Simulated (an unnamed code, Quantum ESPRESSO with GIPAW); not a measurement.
**31P and 27Al NMR of AlPO4, calculated**

The task is to compute the NMR parameters of AlPO4 site by site.

Program: Quantum ESPRESSO with GIPAW 8.0dev (patched build). Level of theory: DFT, PBEsol, plane-wave PAW (pslibrary 1.0.0 recipes), scalar-relativistic, GIPAW; a patched development version of the program. Results are calculated unless marked as measured.

## 1. The starting structure

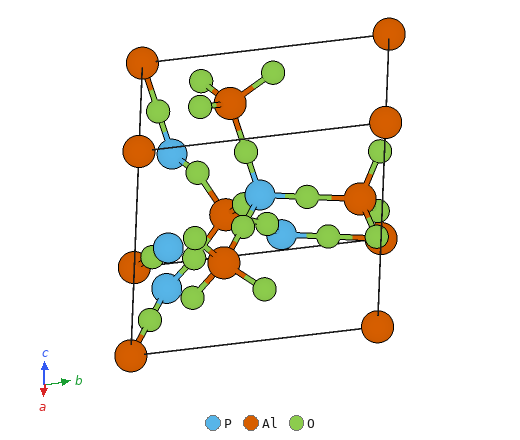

The cell as given, slightly off an axis (phosphorus blue, aluminium orange, oxygen green). Bonds to atoms that aren't drawn are left out. Some periodic images of atoms are drawn too.

The cell is a computed entry of the Materials Project; it need not be the form that is stable at ambient conditions.

This structure had its atoms relaxed beforehand (DFT, PBEsol, plane-wave PAW (pslibrary 1.0.0 recipes), Quantum ESPRESSO with GIPAW), starting from the database entry, since shieldings follow bond lengths closely.

## 2. The SCF step

The shielding is a linear response of the occupied states, which this run provides. It is converged far beyond what an energy needs, since the response uses the wavefunctions themselves. No empty states are asked for: the response is solved without them. The mesh has a spacing of 0.40 Å⁻¹ at most. The PAW files were made with ld1.x from the pslibrary 1.0.0 recipes, with GIPAW reconstruction switched on.

Contents of scf.in:

```
&control
  calculation = 'scf'
  prefix = 'x'
  outdir = './tmp/'
  pseudo_dir = './'
/
&system
  ibrav = 0
  nat = 30
  ntyp = 3
  ecutwfc = 55
  ecutrho = 330
  nbnd = 80
/
&electrons
  conv_thr = 1.0d-10
  mixing_beta = 0.7
  electron_maxstep = 100
/
ATOMIC_SPECIES
  P 30.974 P.pbesol-n-kjpaw_psl.1.0.0-gipaw.UPF
  Al 26.982 Al.pbesol-n-kjpaw_psl.1.0.0-gipaw.UPF
  O 15.999 O.pbesol-n-kjpaw_psl.1.0.0-gipaw.UPF
CELL_PARAMETERS angstrom
  0.00000000 6.86574128 6.86574128
  6.86574128 0.00000000 6.86574128
  6.86574128 6.86574128 0.00000000
ATOMIC_POSITIONS crystal
  P 0.50000000 0.50000000 0.50000000
  P 0.13524206 0.59427382 0.13524206
  P 0.59427382 0.13524206 0.13524206
  P 0.13524206 0.13524206 0.13524206
  P 0.13524206 0.13524206 0.59427382
  Al 0.36387080 0.36387080 0.90838761
  Al 0.90838761 0.36387080 0.36387080
  Al 0.36387080 0.36387080 0.36387080
  Al 0.36387080 0.90838761 0.36387080
  Al 0.00000000 0.00000000 -0.00000000
  O 0.53373091 0.24209971 0.98206966
  O 0.43596941 0.43596941 0.69209177
  O 0.69209177 0.43596941 0.43596941
  O 0.43596941 0.43596941 0.43596941
  O 0.53373091 0.24209971 0.24209971
  O 0.43596941 0.69209177 0.43596941
  O 0.53373091 0.98206966 0.24209971
  O 0.24209971 0.24209971 0.53373091
  O 0.24209971 0.53373091 0.24209971
  O 0.98206966 0.53373091 0.24209971
  O 0.24209971 0.53373091 0.98206966
  O 0.24209971 0.98206966 0.24209971
  O 0.07175512 0.78473465 0.07175512
  O 0.98206966 0.24209971 0.24209971
  O 0.07175512 0.07175512 0.07175512
  O 0.78473465 0.07175512 0.07175512
  O 0.07175512 0.07175512 0.78473465
  O 0.24209971 0.24209971 0.98206966
  O 0.24209971 0.98206966 0.53373091
  O 0.98206966 0.24209971 0.53373091
K_POINTS automatic
  2 2 2 0 0 0
```

Command:

```
$ mpirun -np 8 pw.x -nk 2 -in scf.in > scf.out
```

What it wrote:

```text
using ibrav=0 with symmetry is DISCOURAGED, use correct ibrav instead

     bravais-lattice index     =            0
     lattice parameter (alat)  =      18.3485  a.u.
     unit-cell volume          =    4368.0631 (a.u.)^3
     number of atoms/cell      =           30
     number of atomic types    =            3
     number of electrons       =       160.00
     number of Kohn-Sham states=           80
     kinetic-energy cutoff     =      55.0000  Ry
     charge density cutoff     =     330.0000  Ry
     scf convergence threshold =      1.0E-10
     mixing beta               =       0.7000
     number of iterations used =            8  plain     mixing
     Exchange-correlation= SLA-PW-PSX-PSC
                           (   1   4  10   8   0   0   0)
[...]
P                 5.00    30.97400     P ( 1.00)
     Al                3.00    26.98200     Al( 1.00)
     O                 6.00    15.99900     O ( 1.00)

     24 Sym. Ops. (no inversion) found
[...]
number of k points=     3
[...]
Dense  grid:   442383 G-vectors     FFT dimensions: ( 108, 108, 108)

     Smooth grid:   240641 G-vectors     FFT dimensions: (  90,  90,  90)

     Check: negative core charge=   -0.000002

     Initial potential from superposition of free atoms

     starting charge     159.9883, renormalised to     160.0000

     negative rho (up, down):  1.594E-05 0.000E+00
     Starting wfcs are  120 randomized atomic wfcs

     Self-consistent Calculation

     iteration #  1     ecut=    55.00 Ry     beta= 0.70
     Davidson diagonalization with overlap
     ethr =  1.00E-02,  avg # of iterations =  2.0

     negative rho (up, down):  1.291E-05 0.000E+00

     total energy              =   -1283.30107681 Ry
     estimated scf accuracy    <       9.94670392 Ry

     iteration #  2     ecut=    55.00 Ry     beta= 0.70
     Davidson diagonalization with overlap
     ethr =  6.22E-03,  avg # of iterations =  8.0

     negative rho (up, down):  2.869E-05 0.000E+00

     total energy              =   -1289.58551501 Ry
     estimated scf accuracy    <       4.04650659 Ry

     iteration #  3     ecut=    55.00 Ry     beta= 0.70
     Davidson diagonalization with overlap
     ethr =  2.53E-03,  avg # of iterations =  3.7

[...]
total energy              =   -1289.44754910 Ry
     estimated scf accuracy    <       1.12481167 Ry

[...]
total energy              =   -1290.47801062 Ry
[...]
iteration # 30     ecut=    55.00 Ry     beta= 0.70
     Davidson diagonalization with overlap
     ethr =  1.00E-13,  avg # of iterations =  1.3

     negative rho (up, down):  4.938E-04 0.000E+00

     total energy              =   -1290.47801062 Ry
     estimated scf accuracy    <          2.1E-10 Ry

     iteration # 31     ecut=    55.00 Ry     beta= 0.70
     Davidson diagonalization with overlap
     ethr =  1.00E-13,  avg # of iterations =  2.0

     negative rho (up, down):  4.938E-04 0.000E+00

     End of self-consistent calculation
     [one-electron energies left out]

!    total energy              =   -1290.47801062 Ry
     total all-electron energy =     -8842.116052 Ry
     estimated scf accuracy    <          7.7E-11 Ry

     The total energy is the sum of the following terms:
     one-electron contribution =   -1012.91594909 Ry
     hartree contribution      =     571.42399069 Ry
     xc contribution           =    -185.83502786 Ry
     ewald contribution        =    -107.16363616 Ry
     one-center paw contrib.   =    -555.98738820 Ry

     convergence has been achieved in  31 iterations
[...]
JOB DONE.
```

Run time: 8.3 min. Hardware: 8 MPI ranks of Arm Neoverse N1, shared host; peak memory 3.1 GiB; 66 min of CPU time.

It converged in 31 cycles to an estimated accuracy of 8e-11 Ry, on 3 irreducible k-points.

## 3. Magnetic response

A uniform field breaks periodicity, so gipaw.x applies it as a wave of small q and takes the limit. It solves for the first-order states, builds the induced current and gets the field at each nucleus by Biot–Savart; the PAW spheres add what the smooth waves miss near the nuclei. pawproj makes the reconstruction use the PAW data sets' own projectors.

Contents of nmr.in:

```
&inputgipaw
  job = 'nmr'
  prefix = 'x'
  tmp_dir = './tmp/'
  restart_mode = 'from_scratch'
  verbosity = 'low'
  q_gipaw = 0.01
  spline_ps = .true.
  conv_threshold = 1.0d-11
  use_nmr_macroscopic_shape = .false.
  pawproj(1) = .true.
  pawproj(2) = .true.
  pawproj(3) = .true.
/
```

Command:

```
$ mpirun -np 8 gipaw.x -in nmr.in > nmr.out
```

What it wrote:

```text
[banner, memory and clock lines left out]
[a note of our patched build left out]

     Parallelizing q-star over 1 images

     IMPORTANT: XC functional enforced from input :
     Exchange-correlation= PBESOL
                           (   1   4  10   8   0   0   0)
     Any further DFT definition will be discarded
     Please, verify this is what you really want

     Check: negative core charge=   -0.000002

     negative rho (up, down):  4.938E-04 0.000E+00
[...]
alpha_pv=     40.6960 eV

     spline_ps is .false., expect some extrapolation errors

     q-space interpolation up to    66.00 Rydberg

     GIPAW job: nmr
     NMR macroscopic correction: no
[...]
Computing the magnetic susceptibility     isolve=0    ethr=  0.1000E-10
     Starting from scratch
     k-point #    1 of     3      pool #  1    cpu time:       4.3
[...]
End of magnetic susceptibility calculation

     f-sum rule (1st term):
          -151.2532         -0.0000          0.0000
             0.0000       -151.2532         -0.0000
             0.0000         -0.0000       -151.2532

     f-sum rule (2nd term):
            -3.6614         -0.0000         -0.0000
            -0.0000         -3.6614          0.0000
            -0.0000          0.0000         -3.6614

     f-sum rule (should be  -154.9039):
          -154.9146         -0.0000         -0.0000
             0.0000       -154.9146         -0.0000
             0.0000         -0.0000       -154.9146

[... susceptibilities left out ...]
     Contributions to the NMR chemical shifts: -------------------------------

     Macroscopic shape contribution in ppm:                    0.00
             0.0000          0.0000          0.0000
             0.0000          0.0000          0.0000
             0.0000          0.0000          0.0000

     Core contribution in ppm:

     Atom  1  P   pos: (  0.707107  0.707107  0.707107)  core sigma:         907.87
     Atom  2  P   pos: (  0.515846  0.191261  0.515846)  core sigma:         907.87
     Atom  3  P   pos: (  0.191261  0.515846  0.515846)  core sigma:         907.87
     Atom  4  P   pos: (  0.191261  0.191261  0.191261)  core sigma:         907.87
     Atom  5  P   pos: (  0.515846  0.515846  0.191261)  core sigma:         907.87
     Atom  6  Al  pos: (  0.899623  0.899623  0.514591)  core sigma:         765.91
     Atom  7  Al  pos: (  0.514591  0.899623  0.899623)  core sigma:         765.91
     Atom  8  Al  pos: (  0.514591  0.514591  0.514591)  core sigma:         765.91
     Atom  9  Al  pos: (  0.899623  0.514591  0.899623)  core sigma:         765.91
     Atom 10  Al  pos: (  0.000000  0.000000  0.000000)  core sigma:         765.91
     Atom 11  O   pos: (  0.865618  1.071833  0.548595)  core sigma:         270.50
     Atom 12  O   pos: (  0.797660  0.797660  0.616554)  core sigma:         270.50
     Atom 13  O   pos: (  0.616554  0.797660  0.797660)  core sigma:         270.50
     Atom 14  O   pos: (  0.616554  0.616554  0.616554)  core sigma:         270.50
     Atom 15  O   pos: (  0.342381  0.548595  0.548595)  core sigma:         270.50
     Atom 16  O   pos: (  0.797660  0.616554  0.797660)  core sigma:         270.50
     Atom 17  O   pos: (  0.865618  0.548595  1.071833)  core sigma:         270.50
     Atom 18  O   pos: (  0.548595  0.548595  0.342381)  core sigma:         270.50
     Atom 19  O   pos: (  0.548595  0.342381  0.548595)  core sigma:         270.50
     Atom 20  O   pos: (  0.548595  0.865618  1.071833)  core sigma:         270.50
[...]
Atom 29  O   pos: (  1.071833  0.548595  0.865618)  core sigma:         270.50
     Atom 30  O   pos: (  0.548595  1.071833  0.865618)  core sigma:         270.50

     Bare contribution in ppm:

     Atom  1  P   pos: (  0.707107  0.707107  0.707107)  bare sigma:         -35.34
[...]
Atom  2  P   pos: (  0.515846  0.191261  0.515846)  bare sigma:         -36.22
[...]
Atom  3  P   pos: (  0.191261  0.515846  0.515846)  bare sigma:         -36.22
[...]
Atom  4  P   pos: (  0.191261  0.191261  0.191261)  bare sigma:         -36.22
[...]
Atom  5  P   pos: (  0.515846  0.515846  0.191261)  bare sigma:         -36.22
[...]
Atom  6  Al  pos: (  0.899623  0.899623  0.514591)  bare sigma:         -14.39
[...]
Atom  7  Al  pos: (  0.514591  0.899623  0.899623)  bare sigma:         -14.39
[...]
Atom  8  Al  pos: (  0.514591  0.514591  0.514591)  bare sigma:         -14.39
[...]
Atom  9  Al  pos: (  0.899623  0.514591  0.899623)  bare sigma:         -14.39
[...]
Atom 10  Al  pos: (  0.000000  0.000000  0.000000)  bare sigma:         -14.21
[...]
Atom 11  O   pos: (  0.865618  1.071833  0.548595)  bare sigma:          54.56
[...]
Atom 12  O   pos: (  0.797660  0.797660  0.616554)  bare sigma:          60.79
[...]
Atom 13  O   pos: (  0.616554  0.797660  0.797660)  bare sigma:          60.79
[...]
Atom 14  O   pos: (  0.616554  0.616554  0.616554)  bare sigma:          60.79
[...]
Atom 11  O   pos: (  0.865618  1.071833  0.548595)  para_lq sigma:        -204.18
[...]
Atom 12  O   pos: (  0.797660  0.797660  0.616554)  para_lq sigma:        -202.81
[...]
Atom 13  O   pos: (  0.616554  0.797660  0.797660)  para_lq sigma:        -202.81
[...]
Atom 14  O   pos: (  0.616554  0.616554  0.616554)  para_lq sigma:        -202.81
[...]
Atom 15  O   pos: (  0.342381  0.548595  0.548595)  para_lq sigma:        -204.18
[...]
Atom 16  O   pos: (  0.797660  0.616554  0.797660)  para_lq sigma:        -202.81
[...]
Atom 17  O   pos: (  0.865618  0.548595  1.071833)  para_lq sigma:        -204.18
[...]
Atom 18  O   pos: (  0.548595  0.548595  0.342381)  para_lq sigma:        -204.18
[...]
Atom 19  O   pos: (  0.548595  0.342381  0.548595)  para_lq sigma:        -204.18
[...]
Atom 20  O   pos: (  0.548595  0.865618  1.071833)  para_lq sigma:        -204.18
[...]
Atom 29  O   pos: (  1.071833  0.548595  0.865618)  para_lq sigma:        -204.18
[...]
Atom 30  O   pos: (  0.548595  1.071833  0.865618)  para_lq sigma:        -204.18
[...]
Total NMR chemical shifts in ppm: ---------------------------------------
     (adopting the Simpson convention for anisotropy and asymmetry)-----------

     Atom  1  P   pos: (  0.707107  0.707107  0.707107)  Total sigma:         332.34
           332.3383         -0.0000          0.0000
            -0.0000        332.3383         -0.0000
             0.0000         -0.0000        332.3383

     P       1    anisotropy:      0.00    eta:    0.0000
[...]
Atom  2  P   pos: (  0.515846  0.191261  0.515846)  Total sigma:         317.12
           317.1228         -4.8861          4.8861
            -4.8861        317.1228         -4.8861
             4.8861         -4.8861        317.1228

     P       2    anisotropy:     14.66    eta:    0.0000
[...]
Atom  3  P   pos: (  0.191261  0.515846  0.515846)  Total sigma:         317.12
[... its tensor is left out ...]
     Atom  4  P   pos: (  0.191261  0.191261  0.191261)  Total sigma:         317.12
[... its tensor is left out ...]
     Atom  5  P   pos: (  0.515846  0.515846  0.191261)  Total sigma:         317.12
[... its tensor is left out ...]
     Atom  6  Al  pos: (  0.899623  0.899623  0.514591)  Total sigma:         518.07
           518.0720          5.8801         -5.8801
             5.8801        518.0720         -5.8801
            -5.8801         -5.8801        518.0720

     Al      6    anisotropy:     17.64    eta:    0.0000
[...]
Atom  7  Al  pos: (  0.514591  0.899623  0.899623)  Total sigma:         518.07
[... its tensor is left out ...]
     Atom  8  Al  pos: (  0.514591  0.514591  0.514591)  Total sigma:         518.07
[... its tensor is left out ...]
     Atom  9  Al  pos: (  0.899623  0.514591  0.899623)  Total sigma:         518.07
[... its tensor is left out ...]
     Atom 10  Al  pos: (  0.000000  0.000000  0.000000)  Total sigma:         526.52
           526.5214          0.0000          0.0000
             0.0000        526.5214          0.0000
             0.0000          0.0000        526.5214

     Al     10    anisotropy:     -0.00    eta:    0.0000
[...]
Atom 11  O   pos: (  0.865618  1.071833  0.548595)  Total sigma:         183.58
           154.7352         10.4260         -9.0305
            12.8617        241.2813        -12.8617
            -9.0305        -10.4260        154.7352

     O      11    anisotropy:     91.58    eta:    0.2409
[...]
Atom 12  O   pos: (  0.797660  0.797660  0.616554)  Total sigma:         204.79
           204.7892         36.0008        -36.0008
            36.0008        204.7892        -36.0008
           -36.0008        -36.0008        204.7892

     O      12    anisotropy:    108.00    eta:    0.0000
[...]
Atom 13  O   pos: (  0.616554  0.797660  0.797660)  Total sigma:         204.79
[... its tensor is left out ...]
     Atom 14  O   pos: (  0.616554  0.616554  0.616554)  Total sigma:         204.79
[... its tensor is left out ...]
     Atom 15  O   pos: (  0.342381  0.548595  0.548595)  Total sigma:         183.58
[... its tensor is left out ...]
     Atom 16  O   pos: (  0.797660  0.616554  0.797660)  Total sigma:         204.79
[... its tensor is left out ...]
     Atom 17  O   pos: (  0.865618  0.548595  1.071833)  Total sigma:         183.58
[... its tensor is left out ...]
     Atom 18  O   pos: (  0.548595  0.548595  0.342381)  Total sigma:         183.58
[... its tensor is left out ...]
     Atom 19  O   pos: (  0.548595  0.342381  0.548595)  Total sigma:         183.58
[... its tensor is left out ...]
     Atom 20  O   pos: (  0.548595  0.865618  1.071833)  Total sigma:         183.58
[... its tensor is left out ...]
     Atom 21  O   pos: (  1.071833  0.865618  0.548595)  Total sigma:         183.58
[... its tensor is left out ...]
     Atom 22  O   pos: (  0.865618  0.342381  0.865618)  Total sigma:         183.58
[... its tensor is left out ...]
     Atom 23  O   pos: (  0.605630  0.101477  0.605630)  Total sigma:         206.10
           206.0959        -32.8809         32.8809
           -32.8809        206.0959        -32.8809
            32.8809        -32.8809        206.0959

     O      23    anisotropy:     98.64    eta:    0.0000
[...]
Atom 24  O   pos: (  0.342381  0.865618  0.865618)  Total sigma:         183.58
[... its tensor is left out ...]
     Atom 25  O   pos: (  0.101477  0.101477  0.101477)  Total sigma:         206.10
[... its tensor is left out ...]
     Atom 26  O   pos: (  0.101477  0.605630  0.605630)  Total sigma:         206.10
[... its tensor is left out ...]
     Atom 27  O   pos: (  0.605630  0.605630  0.101477)  Total sigma:         206.10
[... its tensor is left out ...]
     Atom 28  O   pos: (  0.865618  0.865618  0.342381)  Total sigma:         183.58
[... its tensor is left out ...]
     Atom 29  O   pos: (  1.071833  0.548595  0.865618)  Total sigma:         183.58
[... its tensor is left out ...]
     Atom 30  O   pos: (  0.548595  1.071833  0.865618)  Total sigma:         183.58
[... its tensor is left out ...]
```

It took 43 min on 8 MPI ranks; peak memory 3.1 GiB; 5.8 h of CPU time.

The f-sum rule is met to 0.011 of 154.9 (0.007 %). Converged shieldings require that this miss be small, but a small miss does not prove them.

From the symmetric part of each tensor, with principal values σ11 ≤ σ22 ≤ σ33: σ_iso is their mean, the span is σ33 − σ11 and the skew 3(σ_iso − σ22)/span. (gipaw.x prints an anisotropy in another convention.)

```tsv
site	atom no.	atoms in cell	σ_iso (ppm)	span (ppm)	skew
P(1)	1	1	332.3	0.0	-
P(2)	2	4	317.1	14.7	1.00
Al(1)	6	4	518.1	17.6	1.00
Al(2)	10	1	526.5	0.0	-
O(1)	11	12	183.6	98.9	0.70
O(2)	12	4	204.8	108.0	1.00
O(3)	23	4	206.1	98.6	1.00
```

The macroscopic shape term is switched off. For a spherical sample the valence susceptibility of this run would add about 5 ppm to every site, a rough estimate, since the susceptibility converges slowly and lacks part of the PAW terms. Differences within the crystal don't depend on it, but shieldings of different compounds can't be compared to better than a few ppm without it.

P(1) and Al(2) sit on cubic site symmetry, where the tensor must be isotropic. An axis of order three or more runs through P(2), Al(1), O(2) and O(3), so two principal values coincide and the skew is ±1. In this run the largest span is that of O(2) (site symmetry 3m), with principal values 168.8, 168.8 and 276.8 ppm.

How the isotropic values are made up (ppm). The core part is that of the free atom's core; bare is the current of the smooth valence states; the last two are what the PAW spheres add to the diamagnetic and the paramagnetic current:

```tsv
site	core	bare	reconstruction, dia	reconstruction, para
P(1)	907.9	-35.3	-1.9	-538.3
P(2)	907.9	-36.2	-1.9	-552.6
Al(1)	765.9	-14.4	2.4	-235.9
Al(2)	765.9	-14.2	2.5	-227.7
O(1)	270.5	54.6	18.4	-159.9
O(2)	270.5	60.8	18.6	-145.1
O(3)	270.5	61.3	18.7	-144.4
```

(Part 1 of 2 ends here.)

[Banner, clock, file and message-heading lines were taken out of the pw.x and gipaw.x logs.]

[Logs are printed without paths, hosts, clocks, repeated set-up lines and the standing remarks that a program may print on its own settings, such as how far it seeks lower states.]

[Hosts, paths, dates, database ids (printed as entryN), source tags and the programs' standing remarks are cut or masked in the printed files.]

[Where no reference line passes its bar on scatter, no shift is given, so a measured shift of this compound may stand uncompared.]
